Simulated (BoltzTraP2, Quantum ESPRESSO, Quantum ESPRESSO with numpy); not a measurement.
**Band extrema and thermoelectric coefficients of ZnS**

How do electrons and holes move in ZnS? Find the band edges, their curvature and the transport coefficients against doping.

Program: Quantum ESPRESSO 7.5. Level of theory: DFT PBEsol, scalar-relativistic, plane waves, PseudoDojo norm-conserving pseudopotentials. Results are calculated unless marked as measured.

**What experiment says.**

For ZnS, zincblende (literature value, sample not described, 19 K), “Electronic, vibrational, and thermodynamic properties of ZnS (zincblende and rocksalt structure)” (2009, arxiv:0911.5022) quotes earlier work: band gap (direct gap E0 at Gamma) 3.85 eV [literature value at 19 K; includes electron-phonon renormalization, which the paper puts …].

Report form: the programs' logs are mostly left out.

The database entry behind the starting cell differs from later determinations by our own check (about 0.1 % short), so it need not match the best structure at ambient conditions.

**1. The starting structure**

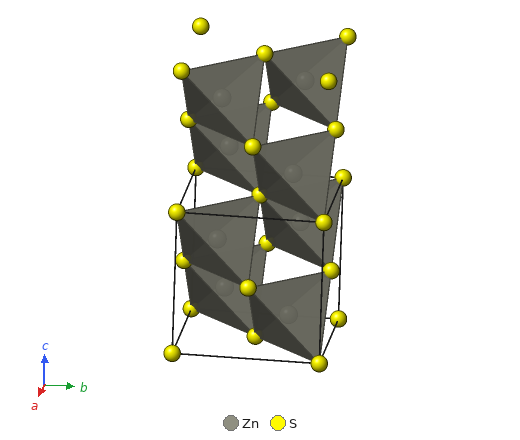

Start, viewed slightly off an axis; zinc grey, sulfur yellow. 1×1×2 cells are drawn. This picture shows the conventional cell, with its axes. Bonds to atoms that aren't drawn are left out. Some periodic images of atoms are drawn too.

**2. A first look on a coarse mesh**

A cheap first run: it tells metal from semiconductor and sets the mesh and the occupations of what follows.

probe.in reads:

```
&control
   calculation = 'scf'
   prefix = 'x'
   outdir = './tmp'
   pseudo_dir = './pseudo'
   tprnfor = .true.
   tstress = .true.
   verbosity = 'high'
/
&system
   ibrav = 0
   nat = 2
   ntyp = 2
   ecutwfc = 84.0
   occupations = 'smearing'
   smearing = 'gaussian'
   degauss = 0.01
/
&electrons
   conv_thr = 1.0d-07
   mixing_beta = 0.7
   electron_maxstep = 100
/
ATOMIC_SPECIES
 Zn     65.3800  Zn.upf
 S      32.0600  S.upf
CELL_PARAMETERS angstrom
     0.000000000    2.702000000    2.702000000
     2.702000000    0.000000000    2.702000000
     2.702000000    2.702000000    0.000000000
ATOMIC_POSITIONS crystal
 Zn     0.750000000   0.750000000   0.750000000
 S      0.000000000   0.000000000   0.000000000
K_POINTS automatic
 6 6 6 0 0 0
```

Started as:

```bash
$ OMP_NUM_THREADS=1 mpirun -n 8 pw.x -nk 8 -in probe.in > probe.out
```

The job ended after 2.9 s (8 MPI ranks of Arm Neoverse V2, shared host; peak memory 0.08 GiB).

Numbers from this step:

```yaml
free_energy: -5986.3121 eV
energy_per_atom: -2993.1560 eV
volume_per_atom: 19.73 Å³
pressure: -1.895 GPa
gap_on_the_ground_state_mesh: 1.975 eV
```

The cell starts stretched (-1.9 GPa), and the mesh shows a gap of 1.97 eV.

**3. Ground state**

The self-consistent density of the unstrained cell, on which its band runs build.

scf.in, as its differences from probe.in of step 2:

```diff
@@ -7,3 +7,2 @@
    tstress = .true.
-   verbosity = 'high'
 /
@@ -14,8 +13,7 @@
    ecutwfc = 84.0
-   occupations = 'smearing'
-   smearing = 'gaussian'
-   degauss = 0.01
+   occupations = 'fixed'
+   nbnd = 15
 /
 &electrons
-   conv_thr = 1.0d-07
+   conv_thr = 1.0d-12
    mixing_beta = 0.7
@@ -34,2 +32,2 @@
 K_POINTS automatic
- 6 6 6 0 0 0
+ 10 10 10 0 0 0
```

Started as:

```bash
$ OMP_NUM_THREADS=1 mpirun -n 8 pw.x -nk 8 -in scf.in > scf.out
```

Wall time 7.4 s (8 MPI ranks); peak memory 0.08 GiB; 58 s of CPU time.

Numbers from this step:

```yaml
free_energy: -5986.3156 eV
energy_per_atom: -2993.1578 eV
pressure: -1.857 GPa
gap_on_the_ground_state_mesh: 1.976 eV
```

At this level the gap is 1.98 eV on the k-mesh of the self-consistent run, which can miss the band edges.

**4. Band mesh and path**

Transport needs the bands over the whole zone. They are solved at fixed density on 22×22×22 points, with empty bands.

nscf.in reads:

```
&control
  verbosity = 'high'
   calculation = 'nscf'
   prefix = 'x'
   outdir = './tmp'
   pseudo_dir = './pseudo'
/
&system
  nbnd = 21
   ibrav = 0
   nat = 2
   ntyp = 2
   ecutwfc = 84.0
   occupations = 'fixed'
/
&electrons
  diago_full_acc = .true.
  diago_thr_init = 1.0d-9
   conv_thr = 1.0d-12
   mixing_beta = 0.7
   electron_maxstep = 100
/
ATOMIC_SPECIES
 Zn     65.3800  Zn.upf
 S      32.0600  S.upf
CELL_PARAMETERS angstrom
     0.000000000    2.702000000    2.702000000
     2.702000000    0.000000000    2.702000000
     2.702000000    2.702000000    0.000000000
ATOMIC_POSITIONS crystal
 Zn     0.750000000   0.750000000   0.750000000
 S      0.000000000   0.000000000   0.000000000
K_POINTS automatic
 22 22 22 0 0 0
```

Started as:

```bash
$ OMP_NUM_THREADS=1 mpirun -n 8 pw.x -nk 8 -in nscf.in > nscf.out
```

It took 26 s on 8 MPI ranks; peak memory 0.08 GiB.

This step gave:

```
gap on the band mesh : 1.976 eV
```

**5. Curvature at the band edges**

The curvature is taken from levels at small steps around each extremum, in 13 directions and at two step lengths.

bands.in, as its differences from nscf.in of step 4:

```diff
@@ -2,3 +2,3 @@
   verbosity = 'high'
-   calculation = 'nscf'
+   calculation = 'bands'
    prefix = 'x'
@@ -32,3 +32,12 @@
  S      0.000000000   0.000000000   0.000000000
-K_POINTS automatic
- 22 22 22 0 0 0
+K_POINTS crystal
+ 106
+   0.000000000  0.000000000  0.000000000 1
+   0.000000000  0.003440293  0.003440293 1
+   0.003440293  0.000000000  0.003440293 1
+   0.003440293  0.003440293  0.000000000 1
+   0.002432655  0.002432655  0.004865309 1
+  -0.002432655  0.002432655  0.000000000 1
+   0.002432655  0.004865309  0.002432655 1
+  -0.002432655  0.000000000  0.002432655 1
+      [... 98 more points cut here ...]
```

Started as:

```bash
$ OMP_NUM_THREADS=1 mpirun -n 8 pw.x -nk 8 -in bands.in > bands.out
```

The job ended after 8.8 s (8 MPI ranks; peak memory 0.09 GiB; 70 s of CPU time).

This step gave:

* gap: 1.976 eV
* least direct gap at the extrema: 1.976 eV

Principal masses from central differences at 0.008 and 0.03 1/Å; none where several bands meet, where no mass tensor could be fitted or where the gap at the point is too small for a parabola; 0.04 and 0.08 1/Å away from Γ, where the plane-wave count jumps with k. Band extrema:

```
      band  point  k1  k2  k3  valleys in the zone  degeneracy  E - E_VBM (eV)  direct gap there (eV)  m1 (m_e)  m2 (m_e)  m3 (m_e)  DOS mass of one valley (m_e)  conductivity mass (m_e)  non-parabolicity (1/eV)
conduction      Γ   0   0   0                    1           1           1.976                  1.976     0.162     0.162     0.162                         0.162                    0.162                        -
   valence      Γ   0   0   0                    1           3               0                  1.976         -         -         -                             -                        -                        -
```

Cartesian directions of the cell. Directional masses, by row:

```
      band  point  branch from the edge  offset from the edge (eV)  m along 100 (m_e)  m along 010 (m_e)  m along 001 (m_e)  m along 110 (m_e)  m along 101 (m_e)  m along 011 (m_e)  m along 111 (m_e)
conduction      Γ                     1                          0              0.162              0.162              0.162              0.162              0.162              0.162              0.162
   valence      Γ                     1                          0              0.686              0.686              0.686               3.53               3.53               3.53               1.48
   valence      Γ                     2                          0              0.686              0.686              0.686              0.686              0.686              0.686               1.48
   valence      Γ                     3                          0              0.176              0.176              0.176              0.146              0.146              0.146              0.138
```

Band alignment, in eV, zero at the valence-band maximum:

|  | energy (eV) |
| --- | --- |
| conduction Γ | 1.98 |
| valence Γ | 0.00 |
| valence Γ | 0.00 |
| valence Γ | 0.00 |

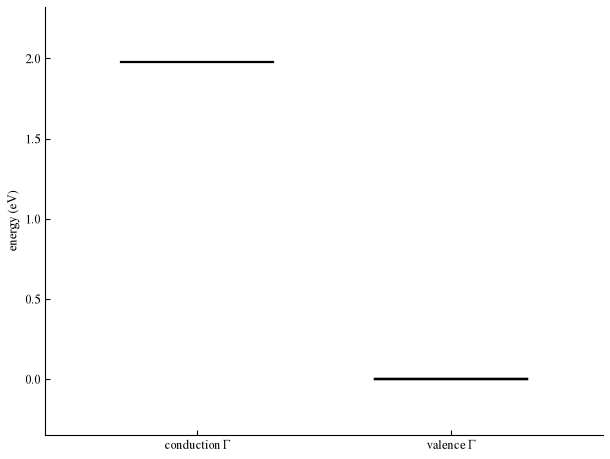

Band alignment.

The refined gap is 1.976 eV, within a few meV of the value on the ground-state mesh. The valence top is threefold here, which spin–orbit coupling would split.

**6. Transport from the interpolated bands**

Boltzmann transport with one relaxation time: doping only moves the chemical potential, and τ drops out of the Seebeck and Hall coefficients.

This step: DFT PBEsol, scalar-relativistic, plane waves, PseudoDojo norm-conserving pseudopotentials (Quantum ESPRESSO with numpy post-processing).

This step gave:

| Item | Value |
| --- | --- |
| hole density-of-states mass at 300 K | 2.15 m_e, all valleys |
| electron density-of-states mass at 300 K | 0.168 m_e, all valleys; rough where light |
| gap used | 1.976 eV |

Rigid bands, constant relaxation time; rows that the mesh does not resolve are left out; x, y and z agree. Transport, by row, the first 40 of 45 rows:

```csv
T (K),"doping (cm^-3, + holes)",mu - E_VBM (eV),S x (uV/K),sigma/tau x (1/(Ω m s)),kappa_e/tau x (W/(m K s)),S² sigma/tau x (W/(m K² s)),"R_H, B along z (cm³/C)",Lorenz number (1e-8 V²/K²),conductivity mass (m_e),minority/majority carriers,mean S with tau ~ 1/DOS (uV/K)
300,-1.00e21,3.143,-12.8,5.71e19,4.41e14,9.33e9,-0.00535,2.58,0.494,1.30e-54,18
300,-3.00e20,2.664,-15.4,2.63e19,1.91e14,6.27e9,-0.0203,2.42,0.321,4.70e-46,-1.5
300,-1.00e20,2.363,-27.2,1.15e19,8.28e13,8.47e9,-0.0622,2.4,0.245,1.60e-40,-10.6
300,-3.00e19,2.166,-54.5,4.16e18,2.88e13,1.24e10,-0.208,2.31,0.203,1.10e-36,-29
300,-1.00e19,2.067,-101.6,1.52e18,9.72e12,1.57e10,-0.626,2.13,0.186,1.50e-34,-67.6
300,-1.00e18,1.966,-265.6,1.61e17,9.06e11,1.14e10,-6.24,1.87,0.175,7.30e-32,-220.1
300,-1.00e17,1.902,-459.7,1.62e16,8.93e10,3.43e9,-62.3,1.83,0.173,8.70e-30,-411.6
300,1.00e17,0.1725,800.2,3.79e15,2.02e10,2.43e9,63.2,1.78,0.743,8.90e-30,752.8
300,1.00e18,0.1129,601.8,3.79e16,2.02e11,1.37e10,6.31,1.78,0.743,8.80e-32,554.6
300,3.00e18,0.0843,507.3,1.14e17,6.07e11,2.93e10,2.1,1.78,0.743,9.70e-33,460.4
300,1.00e19,0.0524,404,3.80e17,2.03e12,6.20e10,0.629,1.78,0.742,8.50e-34,358.1
300,3.00e19,0.0219,310.6,1.14e18,6.15e12,1.10e11,0.208,1.79,0.74,8.70e-35,267.3
300,1.00e20,-0.0163,211,3.82e18,2.12e13,1.70e11,0.061,1.85,0.737,6.00e-36,173.9
300,3.00e20,-0.0644,128.5,1.14e19,6.88e13,1.88e11,0.0197,2.01,0.742,3.10e-37,97.7
300,1.00e21,-0.1576,64.7,3.63e19,2.47e14,1.52e11,0.00557,2.27,0.775,2.50e-39,42.2
600,-3.00e20,2.657,-30.7,2.60e19,3.74e14,2.46e10,-0.0204,2.4,0.325,3.80e-23,-2.8
600,-1.00e20,2.354,-54.3,1.13e19,1.57e14,3.33e10,-0.0625,2.31,0.25,3.90e-20,-20.3
600,-3.00e19,2.152,-103.3,4.02e18,5.11e13,4.29e10,-0.209,2.12,0.21,6.60e-18,-60.1
600,-1.00e19,2.041,-172.3,1.44e18,1.69e13,4.28e10,-0.629,1.96,0.196,1.70e-16,-125.5
600,-3.00e18,1.957,-264.9,4.46e17,5.00e12,3.13e10,-2.1,1.87,0.19,2.90e-15,-214.9
600,-1.00e18,1.894,-356.1,1.50e17,1.65e12,1.90e10,-6.28,1.84,0.188,2.90e-14,-304.8
600,-1.00e17,1.772,-552.9,1.51e16,1.65e11,4.61e9,-62.8,1.82,0.187,3.10e-12,-501
600,1.00e17,0.4015,884.8,3.72e15,3.99e10,2.91e9,58.8,1.79,0.757,3.10e-12,840.7
600,1.00e18,0.2824,686.4,3.72e16,3.99e11,1.75e10,5.88,1.79,0.757,3.10e-14,642.4
600,3.00e18,0.2254,591.8,1.12e17,1.20e12,3.91e10,1.96,1.79,0.757,3.40e-15,547.8
600,1.00e19,0.1627,488.2,3.72e17,4.00e12,8.87e10,0.587,1.79,0.757,3.10e-16,444.4
600,3.00e19,0.1044,394.1,1.12e18,1.20e13,1.73e11,0.195,1.8,0.757,3.30e-17,350.6
600,1.00e20,0.037,292.2,3.71e18,4.07e13,3.17e11,0.0582,1.83,0.759,2.70e-18,250
600,3.00e20,-0.0341,203.2,1.10e19,1.26e14,4.56e11,0.0191,1.9,0.765,2.30e-19,163.4
600,1.00e21,-0.1441,118.3,3.57e19,4.44e14,5.00e11,0.00552,2.07,0.789,8.10e-21,83.8
900,-3.00e20,2.646,-46.7,2.56e19,5.49e14,5.60e10,-0.0205,2.38,0.33,2.30e-15,-5.1
900,-1.00e20,2.34,-80.5,1.10e19,2.18e14,7.12e10,-0.0629,2.21,0.256,3.50e-13,-33.2
900,-3.00e19,2.128,-144,3.84e18,6.94e13,7.95e10,-0.211,2.01,0.22,1.80e-11,-90.6
900,-1.00e19,1.999,-222.3,1.36e18,2.32e13,6.70e10,-0.633,1.9,0.208,2.80e-10,-167.1
900,-3.00e18,1.889,-319.4,4.17e17,6.92e12,4.25e10,-2.11,1.84,0.203,3.90e-9,-263.1
900,-1.00e18,1.799,-412.1,1.40e17,2.30e12,2.38e10,-6.33,1.83,0.201,3.70e-8,-355.3
900,-1.00e17,1.618,-609.6,1.40e16,2.30e11,5.22e9,-63.3,1.82,0.201,3.90e-6,-552.6
900,1.00e17,0.6513,936.9,3.62e15,5.93e10,3.17e9,56.6,1.82,0.779,3.90e-6,888.7
900,1.00e18,0.4727,738.6,3.62e16,5.90e11,1.97e10,5.66,1.81,0.779,3.90e-8,691.9
900,3.00e18,0.3873,643.9,1.08e17,1.77e12,4.50e10,1.89,1.81,0.779,4.30e-9,597.3
```

Mean of the diagonal. Table of Seebeck coefficient by p-type doping:

| p-type doping (cm^-3) | 300 K (μV/K) | 600 K (μV/K) | 900 K (μV/K) |
| --- | --- | --- | --- |
| 1.0e17 | 800 | 885 | 937 |
| 1.0e18 | 602 | 686 | 739 |
| 3.0e18 | 507 | 592 | 644 |
| 1.0e19 | 404 | 488 | 540 |
| 3.0e19 | 311 | 394 | 446 |
| 1.0e20 | 211 | 292 | 343 |
| 3.0e20 | 128 | 203 | 252 |
| 1.0e21 | 64.7 | 118 | 160 |

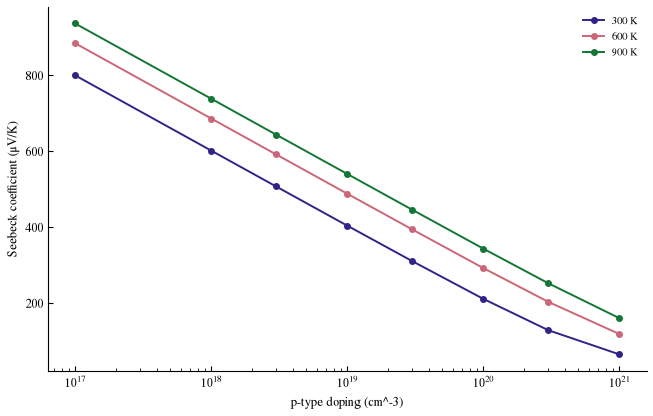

Seebeck coefficient, plotted against p-type doping.

The density of states by energy, zero at the valence-band maximum; read off at these points:

| energy (eV) | density of states (states/eV/cell) |
| --- | --- |
| -1.5 | 1.73 |
| -1.0 | 1.77 |
| -0.5 | 0.79 |
| 0.0 | 0.026 |
| 0.5 | 0 |
| 1.0 | 0 |
| 1.5 | 0 |
| 2.0 | 0.003 |
| 2.5 | 0.019 |
| 3.0 | 0.067 |

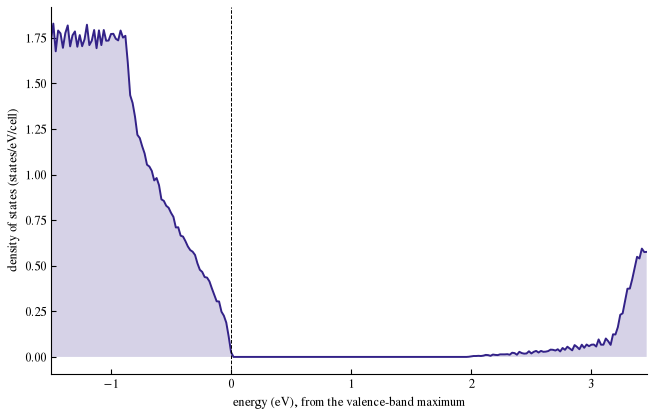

Density of states against energy.

Settings: bands on 22×22×22 points, 2036 star functions (5 a point), sums on 120×120×120; no shift of the gap.

The thermal density-of-states mass of electrons, 0.17 mₑ, agrees with 0.16 mₑ from the curvature and the valley count.

**7. BoltzTraP2**

BoltzTraP2 reads the same dense bands, as an independent check.

This step: DFT PBEsol, scalar-relativistic, plane waves, PseudoDojo norm-conserving pseudopotentials; rigid bands, constant relaxation time (BoltzTraP2 26.3.1).

Started as:

```bash
$ btp2 -vv -n 8 interpolate -m 10 -e -0.2 -E 0.2 x.save
$ btp2 -vv -n 8 integrate interpolation.bt2 300:801:250
```

Wall time 7.9 s (8 threads); peak memory 0.89 GiB; 10 s of CPU time.

Resolved: 1.6 or more steps of the interpolation mesh to the thermal or Fermi wavevector, and some 400 points in the thermal shell; interpolated between the rows of .condtens and .halltens to the stated doping; x, y and z agree. Transport, by row:

| T (K) | doping (cm^-3, + holes) | mu - E_VBM (eV) | S x (uV/K) | sigma/tau x (1/(Ω m s)) | kappa_e/tau x (W/(m K s)) | R_H xyz, B along z (cm³/C) | resolved by the mesh |
| --- | --- | --- | --- | --- | --- | --- | --- |
| 300 | -1.00e21 | 3.143 | -14.8 | 5.65e19 | 4.51e14 | -0.0054 | yes |
| 300 | -3.00e20 | 2.663 | -11.8 | 2.68e19 | 1.85e14 | -0.02 | yes |
| 300 | -1.00e20 | 2.364 | -27.8 | 1.17e19 | 8.19e13 | -0.0613 | no |
| 300 | -3.00e19 | 2.166 | -52 | 4.27e18 | 2.81e13 | -0.203 | no |
| 300 | -1.00e19 | 2.068 | -106.4 | 1.50e18 | 9.70e12 | -0.633 | no |
| 300 | -1.00e18 | 1.966 | -261.3 | 1.60e17 | 9.07e11 | -6.3 | no |
| 300 | 1.00e18 | 0.1128 | 600.3 | 3.82e16 | 2.04e11 | 6.08 | yes |
| 300 | 1.00e19 | 0.0523 | 402.6 | 3.82e17 | 2.05e12 | 0.605 | yes |
| 300 | 3.00e19 | 0.0218 | 309.3 | 1.15e18 | 6.21e12 | 0.2 | yes |
| 300 | 1.00e20 | -0.0164 | 210.2 | 3.82e18 | 2.14e13 | 0.0587 | yes |
| 300 | 3.00e20 | -0.0645 | 128.9 | 1.13e19 | 6.92e13 | 0.0195 | yes |
| 300 | 1.00e21 | -0.1578 | 64.9 | 3.65e19 | 2.47e14 | 0.00557 | yes |
| 550 | -1.00e21 | 3.127 | -31.5 | 5.79e19 | 9.15e14 | -0.00538 | yes |
| 550 | -3.00e20 | 2.658 | -27.3 | 2.61e19 | 3.43e14 | -0.0204 | yes |
| 550 | -1.00e20 | 2.357 | -51.5 | 1.14e19 | 1.45e14 | -0.0621 | yes |
| 550 | -3.00e19 | 2.156 | -94.8 | 4.07e18 | 4.74e13 | -0.208 | no |
| 550 | -1.00e19 | 2.047 | -163.8 | 1.45e18 | 1.57e13 | -0.629 | no |
| 550 | -1.00e18 | 1.908 | -344.1 | 1.50e17 | 1.56e12 | -6.34 | yes |
| 550 | 1.00e18 | 0.2524 | 675.3 | 3.74e16 | 3.67e11 | 5.82 | yes |
| 550 | 1.00e19 | 0.1426 | 477.2 | 3.74e17 | 3.69e12 | 0.581 | yes |
| 550 | 3.00e19 | 0.0889 | 383.2 | 1.12e18 | 1.11e13 | 0.193 | yes |
| 550 | 1.00e20 | 0.0265 | 281.7 | 3.72e18 | 3.76e13 | 0.0577 | yes |
| 550 | 3.00e20 | -0.0406 | 193.5 | 1.11e19 | 1.16e14 | 0.019 | yes |
| 550 | 1.00e21 | -0.1472 | 110.3 | 3.59e19 | 4.12e14 | 0.00553 | yes |
| 800 | -1.00e21 | 3.103 | -51.8 | 5.87e19 | 1.47e15 | -0.00541 | yes |
| 800 | -3.00e20 | 2.65 | -40.8 | 2.57e19 | 4.91e14 | -0.0206 | yes |
| 800 | -1.00e20 | 2.346 | -72.7 | 1.11e19 | 1.98e14 | -0.0626 | yes |
| 800 | -3.00e19 | 2.137 | -130.9 | 3.90e18 | 6.37e13 | -0.21 | yes |
| 800 | -1.00e19 | 2.015 | -207.7 | 1.38e18 | 2.11e13 | -0.632 | yes |
| 800 | -1.00e18 | 1.833 | -395.9 | 1.42e17 | 2.10e12 | -6.34 | yes |
| 800 | 1.00e18 | 0.4075 | 723.1 | 3.65e16 | 5.23e11 | 5.67 | yes |
| 800 | 1.00e19 | 0.2481 | 525 | 3.65e17 | 5.26e12 | 0.567 | yes |
| 800 | 3.00e19 | 0.1711 | 430.7 | 1.09e18 | 1.58e13 | 0.189 | yes |
| 800 | 1.00e20 | 0.0837 | 328.4 | 3.64e18 | 5.32e13 | 0.0565 | yes |
| 800 | 3.00e20 | -0.0044 | 237.7 | 1.08e19 | 1.63e14 | 0.0187 | yes |
| 800 | 1.00e21 | -0.1292 | 147.2 | 3.52e19 | 5.66e14 | 0.00547 | yes |

Where its mesh resolves the carriers it lies within 4 µV/K of the own sums, in the mean over directions.

**8. Results**

```
gap                                                      : 1.976 eV, direct
valence-band maximum                                     : Γ
conduction-band minimum                                  : Γ
electron masses (mₑ)                                     : 0.162, 0.162, 0.162
hole masses along [100], from the top branch down (mₑ)   : 0.686, 0.686, 0.176
hole masses along [111], from the top branch down (mₑ)   : 1.48, 1.48, 0.138
Seebeck coefficient at 300 K, n-type 1e19 cm⁻³ (x, y, z) : -102, -102, -102 µV/K
Seebeck coefficient at 300 K, p-type 1e19 cm⁻³ (x, y, z) : 404, 404, 404 µV/K
```

**Reading.** ZnS has a direct gap of 1.98 eV at this level, from Γ to Γ, with conductivity masses of 0.16 mₑ (from the curvature) for electrons and 0.74 mₑ (thermal average) for holes. The conduction valley is nearly isotropic. The valence top is 3-fold degenerate, so holes have several branches whose masses depend on direction. At 1e20 cm⁻³ and 300 K the power factor over τ is larger for holes, by a factor of 20; equal relaxation times are assumed, which favours heavy bands. BoltzTraP2 and the finer own interpolation differ by 1 µV/K in the median over 8 shared points, 4 at most. In a two-band k·p picture mₑ/m* = 1 + E_P/E_g, which gives a Kane energy of 10 eV: the mass scales with the gap, so a level that opens the gap makes the electrons heavier. Between 1e17 and 1e18 cm⁻³ the Seebeck coefficient of holes falls by 198 µV/K, the (k/e) ln 10 = 198 µV/K a decade of a non-degenerate gas. Semilocal functionals usually give gaps that are too small, and light masses that are too light along with them. Without spin–orbit coupling the valence top is threefold; the coupling would split off one band and change the heavy-hole masses.

Comparison with the measured values:

| quantity | measured | PBEsol PseudoDojo norm-conserving, Quantum ESPRESSO |
| --- | --- | --- |
| band gap (direct gap) (eV) | 3.85 | 1.98 (-1.87 eV) |

Measured values from arxiv:0911.5022 (2009).

How well it matches: The band gap is off by -1.87 eV: a clear miss. Local and semilocal functionals usually give gaps below the measured ones. Zero-point and thermal motion shift the measured gap.

[Launcher and loader lines and one remark on files are left out of these logs.]

[Logs are printed without paths, hosts, clocks, repeated set-up lines and the standing remarks that a program may print on its own settings, such as how far it seeks lower states.]

[Hosts, paths, dates, database ids (printed as entryN), source tags and the programs' standing remarks are cut or masked in the printed files.]
